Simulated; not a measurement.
Consider Ca2Pb, space group Fm-3m.

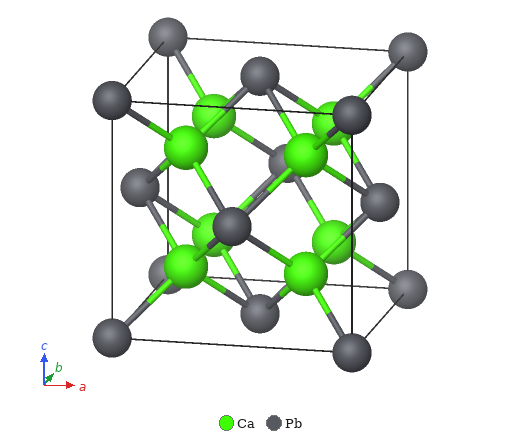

The structure (calcium green, lead dark grey). Some periodic images of atoms are drawn too.

It takes space group Fm-3m (No. 225, cubic). Conventional cell: a = 7.528 Å, b = 7.528 Å, c = 7.528 Å, α = 90.00°, β = 90.00°, γ = 90.00°. Nearest to Ca lie 4 Pb at 3.26 Å. Nearest to Pb lie 8 Ca at 3.26 Å. Farther neighbours are not listed.

```xyz
3
Lattice="0.0000 3.7642 3.7642 3.7642 0.0000 3.7642 3.7642 3.7642 0.0000" Properties=species:S:1:pos:R:3 pbc="T T T"
Ca    5.6463    5.6463    5.6463
Ca    1.8821    1.8821    1.8821
Pb    0.0000    0.0000    0.0000
```

Level of theory: DFT PBEsol, scalar-relativistic, plane waves, PAW. Run with cutoff 420 eV, 6×6×6 k-mesh, Gaussian occupations, smearing width 0.01 eV, band mesh 14×14×14. Semilocal functionals usually give gaps that are too small, and light masses that are too light along with them. Spin–orbit coupling is left out, which can shift and split bands of the heavier elements.

**Question.** What does the calculation give for the electronic bands?

The 34 valence electrons fill 17 bands exactly, which allows a gap. On this path the gap is indirect, 0.62 eV, with the valence top at L and the conduction bottom at X. The least direct gap is 0.68 eV.

The electronic bands at the labelled points (eV, zero at the Fermi level of the run; v1 is the highest filled band, c1 the lowest empty one):

```
    point     v3     v2     v1    c1    c2    c3    c4
        Γ  -0.54  -0.54  -0.54  0.71  1.59  1.59  4.34
        X  -2.34  -0.37  -0.37  0.31  1.28  2.00  3.21
        U  -1.97  -1.33  -0.34  0.72  1.98  2.18  2.77
jump to K  -1.97  -1.33  -0.34  0.72  1.98  2.18  2.77
        Γ  -0.54  -0.54  -0.54  0.71  1.59  1.59  4.34
        L  -2.34  -0.31  -0.31  1.93  2.02  2.02  2.48
        W  -1.61  -1.61  -0.71  0.96  2.11  2.11  2.83
        X  -2.34  -0.37  -0.37  0.31  1.28  2.00  3.21
```

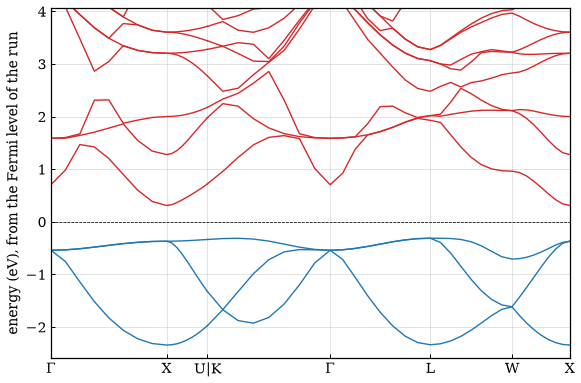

Electronic bands along the path; lines of filled and empty bands in two colours.

Wall times in the study that this comes from, which may hold more runs than are used here (PBEsol, Ca2Pb, 3 atoms, cutoff 420 eV), all on 4 threads of Arm Neoverse V2, shared host:

| run | k-mesh | dense mesh | runs | wall time |
| --- | --- | --- | --- | --- |
| SCF | 4×4×4 | – | 1 | 0.5 s |
| SCF | 6×6×6 | – | 1 | 0.81 s |
| SCF, dense-mesh levels and bands, from a saved state | 6×6×6 | 14×14×14 | 1 | 3 s |
| SCF and states at listed k-points, from a saved state | 6×6×6 | – | 3 | 0.99 to 4.5 s each |
| SCF and states at listed k-points | 4×4×4 | – | 4 | 0.74 to 0.93 s each |
| relaxation of atoms and states at listed k-points | 4×4×4 | – | 2 | 1.8 s each |
| DFPT phonons | 6×6×6 | – | 1 | 22 s |

[Launcher and loader lines and one remark on files are left out of these logs.]

[Logs are printed without paths, hosts, clocks, repeated set-up lines and the standing remarks that a program may print on its own settings, such as how far it seeks lower states.]

[Hosts, paths, dates, database ids (printed as entryN), source tags and the programs' standing remarks are cut or masked in the printed files.]
